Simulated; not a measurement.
## Run report: Zn₁₅GaSe₁₆ (charge +1), single-point calculation

The run: single-point calculation of Zn₁₅GaSe₁₆ (defect cell, 32 atoms in the cell, total charge +1). Method and program: DFT, revPBE, plane waves, PAW, no spin polarisation.

The structure derives from a Materials Project entry.

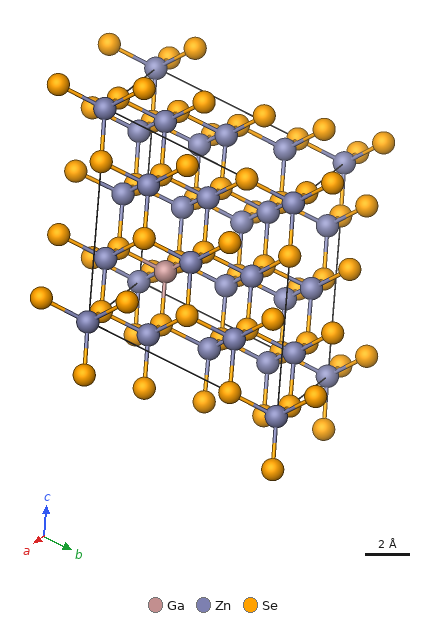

**Figure 1.** The input geometry (ball-and-stick view of the cell of the calculation, seen slightly off an axis; bonded neighbours outside the cell are drawn too). Near neighbours in the crystal (not all of them lie inside the picture): Ga has 4 Se at 2.47 Å; Zn has 4 Se at 2.47 to 2.52 Å; Se has 1 Ga at 2.47 Å and 3 Zn at 2.52 Å; Se has 4 Zn at 2.47 to 2.48 Å.

### Summary

| quantity | value |
| --- | --- |
| outcome | converged |
| electrons treated | 448 |
| free energy | −141234.6884 eV |
| Fermi energy | 7.412 eV |
| gap on the k-point mesh | 2.53 eV |
| largest force (length of the vector) | 0.020 eV/Å |
| hardware | 4 threads of Intel Xeon (Sapphire Rapids), 32 GiB of memory available, shared host |
| wall time | 26 s (CPU time 96 s) |
| peak memory | 2.3 GiB |

### Remarks

Settings chosen away from the usual ones: scf.occupations.method set to cold (from gaussian); scf.occupations.width set to 0.15 (from 0.01); hamiltonian.xc set to revpbe (from pbe); basis.ecutwfc removed.

### Input file
```yaml
crystal:
  lattice:
    - [-5.7317611754, 5.7317611754, -5.7317611754]
    - [5.7317611754, -5.7317611754, -5.7317611754]
    - [-5.7317611754, -5.7317611754, 5.7317611754]
  atoms:
    - { symbol: Ga, position: [0.5, 0.25, 0.25] }
    - { symbol: Zn, position: [0.2518514056, 0.25, 0.5044294179] }
    - { symbol: Zn, position: [0.0, 0.25, 0.75] }
    - { symbol: Zn, position: [0.7544294179, 0.0018514056, 0.25] }
    - { symbol: Zn, position: [0.7544294179, 0.25, 0.0018514056] }
    - { symbol: Zn, position: [0.5, 0.0018514056, 0.5044294179] }
    - { symbol: Zn, position: [0.2455705821, -0.0044294179, 0.7474219876] }
    - { symbol: Zn, position: [0.0, 0.75, 0.25] }
    - { symbol: Zn, position: [0.9974219876, 0.9955705821, 0.9955705821] }
    - { symbol: Zn, position: [0.7481485944, 0.7525780124, 0.4981485944] }
    - { symbol: Zn, position: [0.5, 0.75, 0.75] }
    - { symbol: Zn, position: [0.2518514056, 0.5044294179, 0.25] }
    - { symbol: Zn, position: [0.2455705821, 0.7474219876, -0.0044294179] }
    - { symbol: Zn, position: [0.0025780124, 0.4981485944, 0.4981485944] }
    - { symbol: Zn, position: [0.7481485944, 0.4981485944, 0.7525780124] }
    - { symbol: Zn, position: [0.5, 0.5044294179, 0.0018514056] }
    - { symbol: Se, position: [0.5, 0.001526098, 0.25] }
    - { symbol: Se, position: [0.2498187116, -0.0001812884, 0.5011309931] }
    - { symbol: Se, position: [-0.0013122814, -0.0011309931, 0.7486877186] }
    - { symbol: Se, position: [0.7501812884, 0.7513122814, 0.25] }
    - { symbol: Se, position: [0.7511309931, -0.0001812884, -0.0001812884] }
    - { symbol: Se, position: [0.5, 0.7513122814, 0.5001812884] }
    - { symbol: Se, position: [0.2488690069, 0.7486877186, 0.7486877186] }
    - { symbol: Se, position: [0.0013122814, 0.5001812884, 0.25] }
    - { symbol: Se, position: [-0.0013122814, 0.7486877186, -0.0011309931] }
    - { symbol: Se, position: [0.748473902, 0.498473902, 0.498473902] }
    - { symbol: Se, position: [0.5, 0.5001812884, 0.7513122814] }
    - { symbol: Se, position: [0.251526098, 0.25, 0.25] }
    - { symbol: Se, position: [0.2498187116, 0.5011309931, -0.0001812884] }
    - { symbol: Se, position: [0.0013122814, 0.25, 0.5001812884] }
    - { symbol: Se, position: [0.7501812884, 0.25, 0.7513122814] }
    - { symbol: Se, position: [0.5, 0.25, 0.001526098] }
  host:
    lattice:
      - [0.0, 2.8658805877, 2.8658805877]
      - [2.8658805877, 0.0, 2.8658805877]
      - [2.8658805877, 2.8658805877, 0.0]
    atoms:
      - { symbol: Zn, position: [0.0, 0.0, 0.0] }
      - { symbol: Se, position: [0.75, 0.75, 0.75] }
total_charge: 1
basis:
  xc_grid: 2
kpoints:
  mp_grid: { grid: [2, 2, 2], shift: [0.5, 0.5, 0.5] }
hamiltonian:
  xc: revpbe
scf:
  occupations: { method: cold, width: 0.15 }
output:
  forces: true
  eigenvalues: true
```

Launch command:
```bash
dft run input.yaml --threads 4 --pin off --max-ram 10240MiB --backend cpu --events-out ev --progress --plain --runs-dir out
```

### What the program printed
```
Engine: dft, x86_64-unknown-linux-gnu
Pseudopotentials: kind: paw
Pseudopotential: Ga, paw, valence charge 13, recommended cutoff 420 eV (normal), Ga.paw
Pseudopotential: Zn, paw, valence charge 12, recommended cutoff 420 eV (normal), Zn.paw
Pseudopotential: Se, paw, valence charge 16, recommended cutoff 420 eV (normal), Se.paw
Functional definition: revPBE
  parameter kappa = 1.245
  parameter beta = 0.06672455060314922
  exchange = pbe_x(kappa = kappa, mu = beta*pi^2/3)
  correlation = pbe_c(beta = beta)
Crystal: 32 atoms, lattice volume = 753.224 Å³
Basis set: ecut = 420 eV, 14771 PW (Γ), exchange–correlation on 144×144×144 points (8 copies of the dense FFT grid, shifted against one another)
Bands: 269, of which v1, the nominal top of the filled ones, is band 224 counted from 1 (223 counted from 0)
Symmetry: 24 space group operations
Space group: I-43m (ITA 217), of the structure as read, at distance tolerance 9.1e-5 Å
k-points: 2 of 8 (time reversal used)
Non-local potential: Ga, projectors of the file, l = 0: 2, l = 1: 2, l = 2: 3, l = 3: 1
Non-local potential: Zn, projectors of the file, l = 0: 2, l = 1: 2, l = 2: 3, l = 3: 1
Non-local potential: Se, projectors of the file, l = 0: 2, l = 1: 2, l = 2: 3, l = 3: 1
PAW form: soft (Blöchl's): semilocal exchange-correlation on the pseudo side does not see the compensation charge
PAW frozen core: Ga, regenerated for the run's functional, and the local potential with it (the file was generated under x = pbe(κ = 0.804, μ = 0.2195149727645171), c = pbe(β = 0.06672455060314922))
PAW frozen core: Zn, regenerated for the run's functional, and the local potential with it (the file was generated under x = pbe(κ = 0.804, μ = 0.2195149727645171), c = pbe(β = 0.06672455060314922))
PAW frozen core: Se, regenerated for the run's functional, and the local potential with it (the file was generated under x = pbe(κ = 0.804, μ = 0.2195149727645171), c = pbe(β = 0.06672455060314922))
PAW one-centre angular grid: Ga, 590 points (default); XC on 64 Gauss nodes
PAW one-centre angular grid: Zn, 590 points (default); XC on 64 Gauss nodes
PAW one-centre angular grid: Se, 590 points (default); XC on 64 Gauss nodes
Initial density: superposition of atomic densities (neutral atoms scaled as one to the charged cell's electrons: chi_scale 0, normalization atom), corrected by the library's trained network
Initial wavefunctions: pseudopotential atomic-orbital guess
Functional: x = revpbe(κ = 1.245, μ = 0.2195149727645171), c = pbe(β = 0.06672455060314922)
SCF iter   1: F=—  HF=-141234.954017 eV  |F-HF|=—  |Δ(HF+E_count)|=         —  Δρ=1.17e-2  dr2=6.34e-1  ethr=1.77e-3  ⟨swp⟩=5.5  Hψ=2052  notcnv=0
preconditioner: auto → Resta (q_TF=auto, 2.502 Å⁻¹)  ε∞=5.1  [insulator: Δε(μ)=2.611 eV  Ē_g=11.272 eV  σ=0.150 eV  W_gap=1.00  n_scr=200 (ndim 8)  ℏωp=23.0 eV  f_vac=0.127  D(μ)=0.00/eV (n_scr^D=0)  ε∞_Penn≈5.1]
SCF iter   2: F=—  HF=-141234.740160 eV  |F-HF|=—  |Δ(HF+E_count)|=   2.14e-1  S|Δr|=    0.00e0  Δρ=2.79e-3  dr2=5.50e-2  ethr=1.41e-4  ⟨swp⟩=2.0  Hψ=867  notcnv=0  defer=62
SCF iter   3: F=—  HF=-141234.699075 eV  |F-HF|=—  |Δ(HF+E_count)|=   4.11e-2  S|Δr|=    0.00e0  Δρ=2.34e-3  dr2=3.52e-2  ethr=1.23e-5  ⟨swp⟩=2.0  Hψ=704  notcnv=0  defer=45
automatic band count: iteration 3 solves 260 bands in place of 269: the levels show a gap, and the empty bands left out lie too high to hold charge; the band table lists the bands solved (type scf.n_extra_bands for more)
SCF iter   4: F=—  HF=-141234.686279 eV  |F-HF|=—  |Δ(HF+E_count)|=   1.28e-2  S|Δr|=    0.00e0  Δρ=6.67e-4  dr2=2.96e-3  ethr=7.86e-6  ⟨swp⟩=2.0  Hψ=699  notcnv=0  defer=45
SCF iter   5: F=—  HF=-141234.687965 eV  |F-HF|=—  |Δ(HF+E_count)|=   1.69e-3  S|Δr|=    0.00e0  Δρ=3.02e-4  dr2=5.14e-4  ethr=6.61e-7  ⟨swp⟩=2.0  Hψ=861  notcnv=0  defer=45
SCF iter   6: F=—  HF=-141234.688373 eV  |F-HF|=—  |Δ(HF+E_count)|=   4.08e-4  S|Δr|=    0.00e0  Δρ=9.37e-5  dr2=8.20e-5  ethr=1.15e-7  ⟨swp⟩=3.0  Hψ=912  notcnv=0  defer=45
SCF iter   7: F=—  HF=-141234.688307 eV  |F-HF|=—  |Δ(HF+E_count)|=   6.57e-5  S|Δr|=    0.00e0  Δρ=5.90e-5  dr2=3.49e-5  ethr=1.83e-8  ⟨swp⟩=3.0  Hψ=741  notcnv=0  defer=45
SCF iter   8: F=—  HF=-141234.688400 eV  |F-HF|=—  |Δ(HF+E_count)|=   9.32e-5  S|Δr|=    0.00e0  Δρ=1.80e-5  dr2=2.87e-6  ethr=7.79e-9  ⟨swp⟩=2.0  Hψ=746  notcnv=0  defer=45
SCF iter   9: F=—  HF=-141234.688410 eV  |F-HF|=—  |Δ(HF+E_count)|=   1.04e-5  S|Δr|=    0.00e0  Δρ=8.58e-6  dr2=3.92e-7  ethr=6.40e-10  ⟨swp⟩=2.0  Hψ=746  notcnv=0  defer=45
SCF iter  10: F=—  HF=-141234.688411 eV  |F-HF|=—  |Δ(HF+E_count)|=   6.58e-7  S|Δr|=    0.00e0  Δρ=6.09e-6  dr2=1.79e-7  ethr=2.23e-11  ⟨swp⟩=9.5  Hψ=2401  notcnv=0
SCF iter  11: F=-141234.688411 eV  HF=-141234.688411 eV  |F-HF|=1.69e-8  |Δ(HF+E_count)|=   9.65e-8  S|Δr|=    0.00e0  Δρ=2.39e-6  dr2=3.12e-8  ethr=2.23e-11  ⟨swp⟩=5.0  Hψ=1804  notcnv=0
SCF 1 converged in 11 iterations: F = -141234.688411 eV  dr2 = 3.12e-8
  greatest PAW one-centre occupation: 1.000 electrons in one spin orbital (limit 2), on the Se atom at site 31 (counted from 0), in its partial waves of l = 2
```

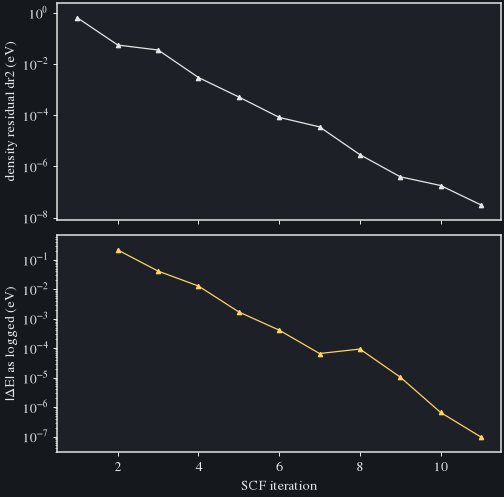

**Figure 2.** Convergence of the self-consistent field: density residual dr2 and size of the energy change against the SCF iteration. The residual falls at every step.

```
SCF converged after 11 iterations
Stability not checked: this state was not tested for a lower state beside it, because cold or Methfessel-Paxton smearing, or corrected tetrahedra, fill the levels in a way that the test cannot read (fill_not_monotonic; see scf.lower_state_search)
Free energy (F): -141234.688411 eV
Harris-Foulkes:  -141234.688411 eV  (|F-HF|=1.69e-8)
Internal energy: -141234.688411 eV  (E = F + TS)
E sigma→0 (E₀):  -141234.688411 eV
Fermi energy:    7.411606 eV
Step filling:    the computed levels leave a gap of 2.5334 eV = 16.9 smearing widths at the electron count; against every level under it full and every level over it empty, smearing changes F+E_penalty+E_count by -1.51e-32 meV and its σ→0 estimate by -4.33e-30 meV
--- Per-component energies (eV) ---
  E_band       = -6289.528157
  E_kinetic    = 3960.430697
  E_local      = -71215.151554  (includes V_loc(G=0)·N_el)
  E_nonlocal   = 91.559349
  E_hartree    = 33054.537438
  E_xc         = -3784.791342
  E_vxc        = -2381.234865  (∫ρ·V_xc dr)
  E_paw        = -60122.578663  (= ΣΔE_a)
  E_vpaw       = -2854.189880  (= ΣTr[D̂ρ^β])
  E_aug_tail   = -0.014691  (compensation charges beyond the density's cutoff)
  E_ewald      = -43214.577843
  E_core_change = -4.101803  (= ΣΔE_core)
  E_smearing   = 0.000000  (= −TS)
  E_closure    = 0.000000  (closes the sum)
  E_deformation_potential = 12.146160  (in the stress; not in F)
  Σ components = -141234.688411   (vs F -141234.688411, Δ=0.00e0)
--- Forces (eV/Å), atoms counted from 1 ---
  atom   1  Ga    -0.00000000     0.00000000     0.00000000
  atom   2  Zn    -0.01514110     0.00151661    -0.00151661
  atom   3  Zn     0.00000000    -0.00000000    -0.00000000
  atom   4  Zn     0.00151661    -0.00151661    -0.01514110
  atom   5  Zn    -0.01514110    -0.00151661     0.00151661
  atom   6  Zn     0.00151661    -0.01514110    -0.00151661
  atom   7  Zn    -0.00151661    -0.00151661     0.01514110
  atom   8  Zn    -0.00000000    -0.00000000     0.00000000
  atom   9  Zn    -0.00151661     0.01514110    -0.00151661
  atom  10  Zn     0.01514110     0.00151661     0.00151661
  atom  11  Zn    -0.00000000     0.00000000     0.00000000
  atom  12  Zn    -0.00151661     0.00151661    -0.01514110
  atom  13  Zn     0.01514110    -0.00151661    -0.00151661
  atom  14  Zn     0.00151661     0.01514110     0.00151661
  atom  15  Zn     0.00151661     0.00151661     0.01514110
  atom  16  Zn    -0.00151661    -0.01514110     0.00151661
  atom  17  Se     0.01134960    -0.01134960    -0.01134960
  atom  18  Se     0.01163351     0.01163351    -0.00556587
  atom  19  Se    -0.00556587    -0.01163351    -0.01163351
  atom  20  Se    -0.01163351     0.01163351     0.00556587
  atom  21  Se     0.01163351    -0.00556587     0.01163351
  atom  22  Se    -0.01163351     0.00556587     0.01163351
  atom  23  Se    -0.01163351    -0.00556587    -0.01163351
  atom  24  Se     0.01163351    -0.01163351     0.00556587
  atom  25  Se    -0.01163351    -0.01163351    -0.00556587
  atom  26  Se     0.01134960     0.01134960     0.01134960
  atom  27  Se     0.01163351     0.00556587    -0.01163351
  atom  28  Se    -0.01134960     0.01134960    -0.01134960
  atom  29  Se    -0.00556587     0.01163351     0.01163351
  atom  30  Se     0.00556587    -0.01163351     0.01163351
  atom  31  Se     0.00556587     0.01163351    -0.01163351
  atom  32  Se    -0.01134960    -0.01134960     0.01134960
  max |Σ_I F_I| component: 8.67e-18 eV/Å
--- Band table (eV) ---
  k-point 0: bands = ["-40.6183", "-40.6182", "-40.6182", "-40.6182", "-40.5978", "-40.5978", "-40.5978", "-40.5978", "-40.5978", "-40.5977", "-40.5977", "-40.5977", "-40.5452", "-40.5452", "-40.5452", "-40.5452", "-40.5452", "-40.5452", "-40.5452", "-40.5452", "-40.2542", "-40.2542", "-40.2542", "-40.2541", "-40.2541", "-40.2541", "-40.2541", "-40.2541", "-40.2541", "-40.2541", "-40.2541", "-40.2541", "-40.2528", "-40.2528", "-40.2528", "-40.2527", "-40.2527", "-40.2527", "-40.2527", "-40.2527",
      "-40.2527", "-40.2527", "-40.2527", "-40.2526", "-40.2522", "-40.2522", "-40.2522", "-40.2521", "-40.2521", "-40.2521", "-40.2520", "-40.2520", "-40.2520", "-40.2520", "-40.2520", "-40.2520", "-40.2488", "-40.2488", "-40.2488", "-40.2488", "-40.2487", "-40.2487", "-40.2487", "-40.2487", "-40.2487", "-40.2487", "-40.2487", "-40.2487", "-40.2486", "-40.2486", "-40.2486", "-40.2486", "-40.2486", "-40.2486", "-40.2486", "-40.2486", "-40.2486", "-40.2486", "-40.2486", "-40.2485",
      "-8.3235", "-8.3235", "-8.3235", "-8.2090", "-8.2090", "-6.5043", "-6.2188", "-6.2188", "-6.2188", "-5.8082", "-5.8082", "-5.8082", "-5.8028", "-5.6960", "-5.6960", "-5.6960", "-5.6922", "-5.6922", "-5.6915", "-5.6915", "-5.6915", "-0.0804", "0.1331", "0.1331", "0.1367", "0.1367", "0.1367", "0.1455", "0.1455", "0.1455", "0.1545", "0.1545", "0.1545", "0.1739", "0.1739", "0.1739", "0.1743", "0.1743", "0.1743", "0.1792",
      "0.2146", "0.2146", "0.2196", "0.2196", "0.2196", "0.2338", "0.2380", "0.2380", "0.2380", "0.2570", "0.2570", "0.2578", "0.2578", "0.2578", "0.2886", "0.3065", "0.3065", "0.3065", "0.3485", "0.3485", "0.3485", "0.3547", "0.3547", "0.3547", "0.3700", "0.3700", "0.4213", "0.4213", "0.4213", "0.4320", "0.4320", "0.4320", "0.4369", "0.4369", "0.4514", "0.4514", "0.4514", "0.4527", "0.4727", "0.4727",
      "0.4727", "0.4794", "0.4794", "0.4794", "0.4861", "0.4861", "0.4861", "0.4869", "0.5737", "0.5737", "0.5758", "0.5758", "0.5758", "0.5790", "0.5790", "0.5790", "0.9974", "1.9709", "1.9709", "1.9709", "2.0466", "2.0466", "2.0749", "2.0749", "2.0749", "2.0803", "2.0803", "2.0803", "3.3987", "3.4403", "3.4403", "3.4403", "3.8895", "3.8895", "3.8895", "4.1019", "4.1019", "4.1205", "4.1680", "4.1680",
      "4.1680", "4.1773", "4.1773", "4.1773", "4.7621", "4.7621", "4.7621", "4.9418", "4.9418", "4.9418", "4.9770", "4.9770", "4.9833", "4.9983", "4.9983", "4.9983", "5.8477", "5.8477", "5.8477", "6.0204", "6.0204", "6.0301", "6.0301", "6.0301", "8.5636", "9.1782", "9.1782", "9.1782", "9.7708", "10.1028", "10.1028", "10.1028", "10.2322", "10.2322", "10.3072", "10.3072", "10.3072", "10.3306", "10.3306", "10.3306",
      "11.7052", "11.8193", "11.8193", "11.8193", "12.0345", "12.0345", "12.0345", "12.0538", "12.0538", "12.0538", "12.0840", "12.0840", "12.6192", "12.6192", "12.6192", "12.9635", "12.9635", "12.9673", "12.9762", "12.9762"]
  k-point 1: bands = ["-40.6183", "-40.6182", "-40.6182", "-40.6182", "-40.5978", "-40.5978", "-40.5978", "-40.5978", "-40.5978", "-40.5977", "-40.5977", "-40.5977", "-40.5452", "-40.5452", "-40.5452", "-40.5452", "-40.5452", "-40.5452", "-40.5452", "-40.5452", "-40.2542", "-40.2542", "-40.2541", "-40.2541", "-40.2541", "-40.2541", "-40.2541", "-40.2541", "-40.2541", "-40.2541", "-40.2540", "-40.2540", "-40.2528", "-40.2528", "-40.2527", "-40.2527", "-40.2527", "-40.2527", "-40.2527", "-40.2527",
      "-40.2527", "-40.2527", "-40.2527", "-40.2527", "-40.2522", "-40.2522", "-40.2521", "-40.2521", "-40.2521", "-40.2521", "-40.2521", "-40.2521", "-40.2520", "-40.2520", "-40.2520", "-40.2520", "-40.2488", "-40.2488", "-40.2488", "-40.2488", "-40.2487", "-40.2487", "-40.2487", "-40.2487", "-40.2487", "-40.2487", "-40.2487", "-40.2487", "-40.2487", "-40.2487", "-40.2486", "-40.2486", "-40.2486", "-40.2486", "-40.2486", "-40.2486", "-40.2486", "-40.2485", "-40.2485", "-40.2485",
      "-8.3235", "-8.3235", "-8.3235", "-8.2090", "-8.2090", "-6.5696", "-6.2065", "-6.0549", "-6.0549", "-6.0103", "-5.8811", "-5.8562", "-5.8560", "-5.8560", "-5.7572", "-5.6899", "-5.6725", "-5.6725", "-5.6362", "-5.5803", "-5.5803", "-0.0885", "0.0982", "0.1215", "0.1215", "0.1358", "0.1409", "0.1509", "0.1509", "0.1590", "0.1677", "0.1677", "0.1716", "0.1754", "0.1805", "0.1815", "0.1850", "0.1903", "0.1903", "0.1951",
      "0.1978", "0.2000", "0.2000", "0.2093", "0.2122", "0.2122", "0.2177", "0.2311", "0.2324", "0.2358", "0.2358", "0.2693", "0.2751", "0.2751", "0.2877", "0.2877", "0.3105", "0.3365", "0.3632", "0.3632", "0.3701", "0.3989", "0.4016", "0.4030", "0.4030", "0.4055", "0.4157", "0.4157", "0.4170", "0.4186", "0.4243", "0.4244", "0.4244", "0.4289", "0.4289", "0.4307", "0.4370", "0.4401", "0.4454", "0.4454",
      "0.4576", "0.4665", "0.4707", "0.4780", "0.4805", "0.4819", "0.4819", "0.4886", "0.4909", "0.4991", "0.5735", "0.5901", "0.5901", "0.6341", "0.6551", "0.6551", "0.9411", "1.8736", "1.8736", "1.8768", "1.9227", "1.9511", "2.0223", "2.0529", "2.0529", "2.0974", "2.3911", "3.0174", "3.0948", "3.0948", "3.2149", "3.5215", "3.5304", "3.5304", "3.6424", "3.9569", "4.0997", "4.0997", "4.1096", "4.5093",
      "4.5093", "4.5609", "4.7441", "4.7441", "4.7735", "4.8036", "4.8166", "4.8166", "4.8486", "4.8646", "4.8905", "4.8905", "4.8996", "5.1037", "5.4822", "5.4822", "5.4840", "5.5613", "5.6064", "5.6064", "5.6152", "5.6465", "6.0277", "6.0277", "8.7570", "9.3112", "9.6661", "9.8024", "9.8024", "9.8686", "10.1691", "10.2866", "10.3478", "10.3478", "10.5108", "10.5254", "10.5254", "10.7155", "10.7379", "10.9973",
      "11.0180", "11.0180", "11.1141", "11.3122", "11.3122", "11.3737", "11.5233", "11.5289", "12.1867", "12.4287", "12.4287", "12.5354", "12.5426", "12.5543", "12.5543", "12.5584", "12.7802", "12.7802", "13.0286", "13.1179"]
```
